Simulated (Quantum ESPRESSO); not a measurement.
**Run report: PtS2, single-point calculation (part 1 of 3)**

System: PtS2 (3 atoms in the cell).
Method: Kohn-Sham DFT of a periodic cell, PBE, DFT+U, GBRV 1.5 PBE, spin-polarised (Quantum ESPRESSO 7.5).

The structure derives from an entry of the Crystallography Open Database.

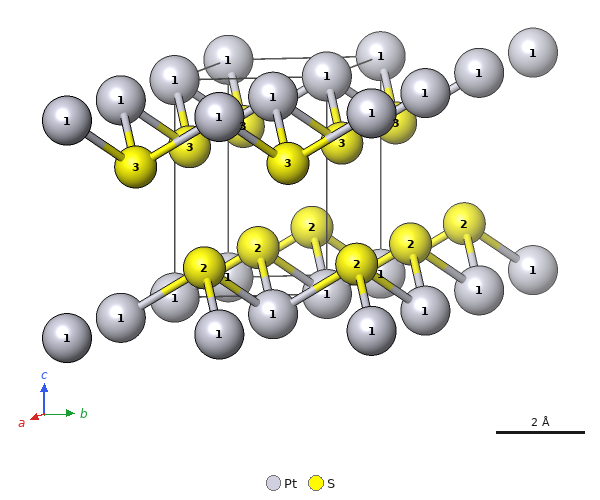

**Figure 1.** The structure (ball-and-stick view of the cell of the calculation, repeated 3 × 2 × 1, seen slightly off an axis; atoms are numbered from 1 in the order of the input). An atom can appear more than once, as a periodic image.

Results in brief:

- outcome: converged
- space group (tolerance 0.01 Å): P-3m1 (164)
- electrons treated: 28
- free energy: −3521.2105 eV
- Fermi energy: 11.062 eV
- gap on the k-point mesh: 0.70 eV
- net moment of the cell: 0.00 μB
- integrated absolute moment: 0.00 μB
- largest force (length of the vector): 0.501 eV/Å
- hardware: 2 threads of Intel Xeon (Sapphire Rapids), 16 GiB of memory available, shared host
- wall time: 71 s (CPU time 2.4 min)
- peak memory: 0.4 GiB

Notes on the run: negative rho. Spin–orbit coupling is left out, which matters for Pt.

Input file:
```
&CONTROL
  calculation = 'scf'
  prefix = 'pwscf'
  outdir = './tmp'
  pseudo_dir = './pseudo'
  tprnfor = .true.
  disk_io = 'nowf'
/
&SYSTEM
  ibrav = 0
  nat = 3
  ntyp = 2
  ecutwfc = 45
  ecutrho = 360
  nbnd = 24
  occupations = 'smearing'
  smearing = 'gaussian'
  degauss = 0.00367493
  nspin = 2
  starting_magnetization(1) = 0.25
  starting_magnetization(2) = 0
  nosym = .true.
/
&ELECTRONS
  conv_thr = 7.5d-07
  electron_maxstep = 100
  mixing_beta = 0.7
  mixing_ndim = 20
  startingpot = 'file'
  mixing_fixed_ns = 5
/
ATOMIC_SPECIES
Pt   195.0840 pt_pbe_v1.4.uspp.F.UPF
S     32.0600 s_pbe_v1.4.uspp.F.UPF
CELL_PARAMETERS angstrom
   3.5431995400    0.0000000000    0.0000000000
  -1.7715997700    3.0685008100    0.0000000000
   0.0000000000    0.0000000000    5.0388000900
ATOMIC_POSITIONS crystal
Pt     0.0000000000    0.0000000000    0.0000000000
S      0.3333333333    0.6666666667    0.2500000000
S      0.6666666667    0.3333333333    0.7500000000
K_POINTS automatic
5 5 3 0 0 0
HUBBARD {atomic}
U Pt-5d 7.0
```

File start.in:
```
&CONTROL
  calculation = 'scf'
  prefix = 'pwscf'
  outdir = './tmp'
  pseudo_dir = './pseudo'
  disk_io = 'nowf'
/
&SYSTEM
  ibrav = 0
  nat = 3
  ntyp = 2
  ecutwfc = 45
  ecutrho = 360
  nbnd = 24
  occupations = 'smearing'
  smearing = 'gaussian'
  degauss = 0.00367493
  nspin = 2
  starting_magnetization(1) = 0.25
  starting_magnetization(2) = 0
  nosym = .true.
/
&ELECTRONS
  conv_thr = 7.5d-07
  electron_maxstep = 1
  mixing_beta = 0.7
  mixing_ndim = 20
  scf_must_converge = .false.
/
ATOMIC_SPECIES
Pt   195.0840 pt_pbe_v1.4.uspp.F.UPF
S     32.0600 s_pbe_v1.4.uspp.F.UPF
CELL_PARAMETERS angstrom
   3.5431995400    0.0000000000    0.0000000000
  -1.7715997700    3.0685008100    0.0000000000
   0.0000000000    0.0000000000    5.0388000900
ATOMIC_POSITIONS crystal
Pt     0.0000000000    0.0000000000    0.0000000000
S      0.3333333333    0.6666666667    0.2500000000
S      0.6666666667    0.3333333333    0.7500000000
K_POINTS automatic
5 5 3 0 0 0
HUBBARD {atomic}
U Pt-5d 7.0
```

Launch command:
```bash
OMP_NUM_THREADS=1 mpirun -n 2 pw.x -nk 2 -in start.in > start.out
cp occup.txt tmp/pwscf.save/occup.txt
OMP_NUM_THREADS=1 mpirun -n 2 pw.x -nk 2 -in pw.in > pw.out
```

Log:
```
This program is part of the open-source Quantum ESPRESSO suite
     for quantum simulation of materials; please cite
         "P. Giannozzi et al., J. Phys.:Condens. Matter 21 395502 (2009);
         "P. Giannozzi et al., J. Phys.:Condens. Matter 29 465901 (2017);
         "P. Giannozzi et al., J. Chem. Phys. 152 154105 (2020);
          URL
     in publications or presentations arising from this work. More details at

     K-points division:     npool     =       2
     Subspace diagonalization in iterative solution of the eigenvalue problem:
     a serial algorithm will be used

     G-vector sticks info
     --------------------
     sticks:   dense  smooth     PW     G-vecs:    dense   smooth      PW
     Sum        1111     559    163                42615    15071    2561

     Using Slab Decomposition

     bravais-lattice index     =            0
     lattice parameter (alat)  =       6.6957  a.u.
     unit-cell volume          =     369.6967 (a.u.)^3
     number of atoms/cell      =            3
     number of atomic types    =            2
     number of electrons       =        28.00
     number of Kohn-Sham states=           24
     kinetic-energy cutoff     =      45.0000  Ry
     charge density cutoff     =     360.0000  Ry
     scf convergence threshold =      7.5E-07
     mixing beta               =       0.7000
     number of iterations used =           20  plain     mixing
     Exchange-correlation=  SLA  PW   PBX  PBC
                           (   1   4   3   4   0   0   0)
     Hubbard projectors: atomic
     Hubbard parameters of DFT+U (Dudarev formulation) in eV:
     U(Pt-5d) =  7.0000

     Internal variables: lda_plus_u =T, lda_plus_u_kind = 0

     Internal variables: orbital_resolved =F, hub_pot_fix =F, apply_U = F

     celldm(1)=   6.695677  celldm(2)=   0.000000  celldm(3)=   0.000000
     celldm(4)=   0.000000  celldm(5)=   0.000000  celldm(6)=   0.000000

     crystal axes: (cart. coord. in units of alat)
               a(1) = (   1.000000   0.000000   0.000000 )
               a(2) = (  -0.500000   0.866025   0.000000 )
               a(3) = (   0.000000   0.000000   1.422105 )

     reciprocal axes: (cart. coord. in units 2 pi/alat)
               b(1) = (  1.000000  0.577350 -0.000000 )
               b(2) = (  0.000000  1.154701  0.000000 )
               b(3) = (  0.000000 -0.000000  0.703183 )

     PseudoPot. # 1 for Pt read from file:
     pt_pbe_v1.4.uspp.F.UPF
     Pseudo is Ultrasoft + core correction, Zval = 16.0
     Generated by new atomic code, or converted to UPF format
     Using radial grid of  985 points,  6 beta functions with:
                l(1) =   0
                l(2) =   0
                l(3) =   1
                l(4) =   1
                l(5) =   2
                l(6) =   2
     Q(r) pseudized with  8 coefficients,  rinner =    1.300   1.300   1.300
                                                       1.300   1.300

     PseudoPot. # 2 for S  read from file:
     s_pbe_v1.4.uspp.F.UPF
     Pseudo is Ultrasoft + core correction, Zval =  6.0
     Generated by new atomic code, or converted to UPF format
     Using radial grid of  907 points,  6 beta functions with:
                l(1) =   0
                l(2) =   0
                l(3) =   1
                l(4) =   1
                l(5) =   2
                l(6) =   2
     Q(r) pseudized with  8 coefficients,  rinner =    1.300   1.300   1.300
                                                       1.300   1.300

     atomic species   valence    mass     pseudopotential
     Pt               16.00   195.08400     Pt( 1.00)
     S                 6.00    32.06000     S ( 1.00)

     Starting magnetic structure
     atomic species   magnetization
     Pt              0.250
     S               0.000

     No symmetry found

   Cartesian axes

     site n.     atom                  positions (alat units)
         1        Pt     tau(   1) = (   0.0000000   0.0000000   0.0000000  )
         2        S      tau(   2) = (  -0.0000000   0.5773503   0.3555261  )
         3        S      tau(   3) = (   0.5000000   0.2886751   1.0665784  )

     number of k points=    38  Gaussian smearing, width (Ry)=  0.0037
                       cart. coord. in units 2pi/alat
        k(    1) = (   0.0000000   0.0000000   0.0000000), wk =   0.0133333
        k(    2) = (   0.0000000   0.0000000   0.2343944), wk =   0.0266667
        k(    3) = (   0.0000000   0.2309401   0.0000000), wk =   0.0266667
        k(    4) = (   0.0000000   0.2309401   0.2343944), wk =   0.0266667
        k(    5) = (   0.0000000   0.2309401  -0.2343944), wk =   0.0266667
        k(    6) = (   0.0000000   0.4618802   0.0000000), wk =   0.0266667
        k(    7) = (   0.0000000   0.4618802   0.2343944), wk =   0.0266667
        k(    8) = (   0.0000000   0.4618802  -0.2343944), wk =   0.0266667
        k(    9) = (   0.2000000   0.1154701   0.0000000), wk =   0.0266667
        k(   10) = (   0.2000000   0.1154701   0.2343944), wk =   0.0266667
        k(   11) = (   0.2000000   0.1154701  -0.2343944), wk =   0.0266667
        k(   12) = (   0.2000000   0.3464102   0.0000000), wk =   0.0266667
        k(   13) = (   0.2000000   0.3464102   0.2343944), wk =   0.0266667
        k(   14) = (   0.2000000   0.3464102  -0.2343944), wk =   0.0266667
        k(   15) = (   0.2000000   0.5773503   0.0000000), wk =   0.0266667
        k(   16) = (   0.2000000   0.5773503   0.2343944), wk =   0.0266667
        k(   17) = (   0.2000000   0.5773503  -0.2343944), wk =   0.0266667
        k(   18) = (   0.2000000  -0.3464102   0.0000000), wk =   0.0266667
        k(   19) = (   0.2000000  -0.3464102   0.2343944), wk =   0.0266667
        k(   20) = (   0.2000000  -0.3464102  -0.2343944), wk =   0.0266667
        k(   21) = (   0.2000000  -0.1154701   0.0000000), wk =   0.0266667
        k(   22) = (   0.2000000  -0.1154701   0.2343944), wk =   0.0266667
        k(   23) = (   0.2000000  -0.1154701  -0.2343944), wk =   0.0266667
        k(   24) = (   0.4000000   0.2309401   0.0000000), wk =   0.0266667
        k(   25) = (   0.4000000   0.2309401   0.2343944), wk =   0.0266667
        k(   26) = (   0.4000000   0.2309401  -0.2343944), wk =   0.0266667
        k(   27) = (   0.4000000   0.4618802   0.0000000), wk =   0.0266667
        k(   28) = (   0.4000000   0.4618802   0.2343944), wk =   0.0266667
        k(   29) = (   0.4000000   0.4618802  -0.2343944), wk =   0.0266667
        k(   30) = (   0.4000000   0.6928203   0.0000000), wk =   0.0266667
        k(   31) = (   0.4000000   0.6928203   0.2343944), wk =   0.0266667
        k(   32) = (   0.4000000   0.6928203  -0.2343944), wk =   0.0266667
        k(   33) = (   0.4000000  -0.2309401   0.0000000), wk =   0.0266667
        k(   34) = (   0.4000000  -0.2309401   0.2343944), wk =   0.0266667
        k(   35) = (   0.4000000  -0.2309401  -0.2343944), wk =   0.0266667
        k(   36) = (   0.4000000   0.0000000   0.0000000), wk =   0.0266667
        k(   37) = (   0.4000000   0.0000000   0.2343944), wk =   0.0266667
        k(   38) = (   0.4000000   0.0000000  -0.2343944), wk =   0.0266667

     Dense  grid:    42615 G-vectors     FFT dimensions: (  45,  45,  60)

     Smooth grid:    15071 G-vectors     FFT dimensions: (  30,  30,  45)

     Check: negative core charge=   -0.000001
     Generating pointlists ...
     new r_m :   0.2797 (alat units)  1.8727 (a.u.) for type    1
     new r_m :   0.2797 (alat units)  1.8727 (a.u.) for type    2

     The initial density is read from file :
     ./tmp/pwscf.save/charge-density

     negative rho (up, down):  8.282E-02 7.888E-02
     Number of Hubbard iterations with fixed ns =  5

     STARTING HUBBARD OCCUPATIONS:

     =================== HUBBARD OCCUPATIONS ===================
     ------------------------ ATOM    1 ------------------------
     Tr[ns(  1)] (up, down, total) =   5.00000  1.00000  6.00000
     Atomic magnetic moment for atom   1 =   4.00000
     SPIN  1
     eigenvalues:
       1.000  1.000  1.000  1.000  1.000
     eigenvectors (columns):
       1.000  0.000  0.000  0.000  0.000
       0.000  1.000  0.000  0.000  0.000
       0.000  0.000  1.000  0.000  0.000
       0.000  0.000  0.000  1.000  0.000
       0.000  0.000  0.000  0.000  1.000
     occupation matrix ns (before diag.):
       1.000  0.000  0.000  0.000  0.000
       0.000  1.000  0.000  0.000  0.000
       0.000  0.000  1.000  0.000  0.000
       0.000  0.000  0.000  1.000  0.000
       0.000  0.000  0.000  0.000  1.000
     SPIN  2
     eigenvalues:
      -0.000 -0.000  0.000  0.000  1.000
     eigenvectors (columns):
       0.048 -0.532 -0.052  0.584 -0.609
      -0.464 -0.757  0.022 -0.384  0.253
      -0.748  0.262  0.201  0.536  0.209
      -0.296  0.145 -0.929 -0.078 -0.146
       0.368 -0.235 -0.304  0.466  0.707
     occupation matrix ns (before diag.):
       0.371 -0.154 -0.128  0.089 -0.431
      -0.154  0.064  0.053 -0.037  0.179
      -0.128  0.053  0.044 -0.030  0.148
       0.089 -0.037 -0.030  0.021 -0.103
      -0.431  0.179  0.148 -0.103  0.500

     Number of occupied Hubbard levels =    6.0000

     Atomic wfc used for Hubbard projectors are NOT orthogonalized

     Starting wfcs are   20 randomized atomic wfcs +    4 random wfcs

     Self-consistent Calculation

     iteration #  1     ecut=    45.00 Ry     beta= 0.70
     Davidson diagonalization with overlap
     c_bands:  2 eigenvalues not converged
     c_bands:  1 eigenvalues not converged
     c_bands:  1 eigenvalues not converged
     c_bands:  1 eigenvalues not converged
     c_bands:  1 eigenvalues not converged
     c_bands:  3 eigenvalues not converged
     c_bands:  2 eigenvalues not converged
     c_bands:  1 eigenvalues not converged
     c_bands:  1 eigenvalues not converged
     c_bands:  2 eigenvalues not converged
     c_bands:  1 eigenvalues not converged
     c_bands:  1 eigenvalues not converged
     c_bands:  2 eigenvalues not converged
     c_bands:  1 eigenvalues not converged
     c_bands:  1 eigenvalues not converged
     c_bands:  1 eigenvalues not converged
     c_bands:  1 eigenvalues not converged
     c_bands:  1 eigenvalues not converged
     c_bands:  1 eigenvalues not converged
     c_bands:  1 eigenvalues not converged
     c_bands:  1 eigenvalues not converged
     c_bands:  1 eigenvalues not converged
     c_bands:  2 eigenvalues not converged
     c_bands:  2 eigenvalues not converged
     c_bands:  2 eigenvalues not converged
     ethr =  1.00E-05,  avg # of iterations = 18.9

     =================== HUBBARD OCCUPATIONS ===================
     ------------------------ ATOM    1 ------------------------
     Tr[ns(  1)] (up, down, total) =   4.93488  4.90857  9.84345
     Atomic magnetic moment for atom   1 =   0.02631
     SPIN  1
     eigenvalues:
       0.984  0.986  0.986  0.990  0.990
     eigenvectors (columns):
       1.000 -0.000  0.000 -0.000  0.000
       0.000  0.823  0.310  0.208  0.427
      -0.000 -0.310  0.823 -0.427  0.208
       0.000  0.168 -0.445 -0.791  0.386
      -0.000 -0.445 -0.168  0.386  0.791
     occupation matrix ns (before diag.):
       0.984 -0.000  0.000  0.000  0.000
      -0.000  0.987  0.000  0.000  0.002
       0.000  0.000  0.987  0.002 -0.000
       0.000  0.000  0.002  0.989 -0.000
       0.000  0.002 -0.000 -0.000  0.989
     SPIN  2
     eigenvalues:
       0.977  0.978  0.979  0.985  0.989
     eigenvectors (columns):
      -0.825 -0.004  0.465  0.001 -0.321
       0.113  0.798  0.462 -0.026  0.369
      -0.424  0.377 -0.666 -0.469  0.116
       0.235 -0.203  0.336 -0.881 -0.117
      -0.269 -0.424  0.112 -0.045  0.856
     occupation matrix ns (before diag.):
       0.979 -0.001 -0.001  0.001 -0.003
      -0.001  0.980  0.000 -0.000  0.003
      -0.001  0.000  0.980  0.003  0.001
       0.001 -0.000  0.003  0.984 -0.001
      -0.003  0.003  0.001 -0.001  0.986

     Number of occupied Hubbard levels =    9.8434

     RESET ns to initial values (iter <= mixing_fixed_ns)

     negative rho (up, down):  9.253E-02 9.159E-02

     total energy              =    -253.66276739 Ry
     estimated scf accuracy    <       7.41838833 Ry

     total magnetization       =    -0.03 Bohr mag/cell
     absolute magnetization    =     0.16 Bohr mag/cell

     iteration #  2     ecut=    45.00 Ry     beta= 0.70
     Davidson diagonalization with overlap
     ethr =  1.00E-02,  avg # of iterations =  3.1

     RESET ns to initial values (iter <= mixing_fixed_ns)

     negative rho (up, down):  8.655E-02 8.509E-02

     total energy              =    -252.83213364 Ry
     estimated scf accuracy    <      30.62126968 Ry

     total magnetization       =     1.85 Bohr mag/cell
     absolute magnetization    =     1.89 Bohr mag/cell

     iteration #  3     ecut=    45.00 Ry     beta= 0.70
     Davidson diagonalization with overlap
     ethr =  1.00E-02,  avg # of iterations =  2.9

     RESET ns to initial values (iter <= mixing_fixed_ns)

     negative rho (up, down):  8.722E-02 8.454E-02

     total energy              =    -257.96709349 Ry
     estimated scf accuracy    <       0.18539422 Ry

     total magnetization       =     0.13 Bohr mag/cell
     absolute magnetization    =     1.26 Bohr mag/cell

     iteration #  4     ecut=    45.00 Ry     beta= 0.70
     Davidson diagonalization with overlap
     ethr =  6.62E-04,  avg # of iterations =  3.0

     RESET ns to initial values (iter <= mixing_fixed_ns)

     negative rho (up, down):  8.757E-02 8.452E-02

     total energy              =    -258.00113301 Ry
     estimated scf accuracy    <       0.05189248 Ry

     total magnetization       =     0.16 Bohr mag/cell
     absolute magnetization    =     1.28 Bohr mag/cell

     iteration #  5     ecut=    45.00 Ry     beta= 0.70
     Davidson diagonalization with overlap
     ethr =  1.85E-04,  avg # of iterations =  1.9

     RESET ns to initial values (iter <= mixing_fixed_ns)

     negative rho (up, down):  8.881E-02 8.385E-02

     total energy              =    -257.99884767 Ry
     estimated scf accuracy    <       0.03072291 Ry

     total magnetization       =     0.22 Bohr mag/cell
     absolute magnetization    =     1.33 Bohr mag/cell

     iteration #  6     ecut=    45.00 Ry     beta= 0.70
     Davidson diagonalization with overlap
     ethr =  1.10E-04,  avg # of iterations =  1.7

     negative rho (up, down):  8.881E-02 8.385E-02

     total energy              =    -258.00227557 Ry
     estimated scf accuracy    <       0.66043803 Ry

     total magnetization       =     0.37 Bohr mag/cell
     absolute magnetization    =     1.46 Bohr mag/cell

     iteration #  7     ecut=    45.00 Ry     beta= 0.70
     Davidson diagonalization with overlap
     ethr =  1.10E-04,  avg # of iterations =  1.0

     negative rho (up, down):  8.851E-02 8.337E-02

     total energy              =    -258.03416128 Ry
     estimated scf accuracy    <       0.66022538 Ry

     total magnetization       =     0.36 Bohr mag/cell
     absolute magnetization    =     1.46 Bohr mag/cell

     iteration #  8     ecut=    45.00 Ry     beta= 0.70
     Davidson diagonalization with overlap
     ethr =  1.10E-04,  avg # of iterations =  1.2

     negative rho (up, down):  8.840E-02 8.298E-02

     total energy              =    -258.08531703 Ry
     estimated scf accuracy    <       0.64696266 Ry

     total magnetization       =     0.28 Bohr mag/cell
     absolute magnetization    =     1.44 Bohr mag/cell

     iteration #  9     ecut=    45.00 Ry     beta= 0.70
     Davidson diagonalization with overlap
     ethr =  1.10E-04,  avg # of iterations =  1.1

     negative rho (up, down):  8.802E-02 8.270E-02

     total energy              =    -258.19214024 Ry
     estimated scf accuracy    <       0.60249072 Ry

     total magnetization       =     0.21 Bohr mag/cell
     absolute magnetization    =     1.43 Bohr mag/cell

     iteration # 10     ecut=    45.00 Ry     beta= 0.70
     Davidson diagonalization with overlap
     ethr =  1.10E-04,  avg # of iterations =  1.0

     negative rho (up, down):  8.753E-02 8.277E-02

     total energy              =    -258.31344164 Ry
     estimated scf accuracy    <       0.51982036 Ry

     total magnetization       =     0.05 Bohr mag/cell
     absolute magnetization    =     1.38 Bohr mag/cell

     iteration # 11     ecut=    45.00 Ry     beta= 0.70
     Davidson diagonalization with overlap
     ethr =  1.10E-04,  avg # of iterations =  1.0

     negative rho (up, down):  8.728E-02 8.260E-02
```
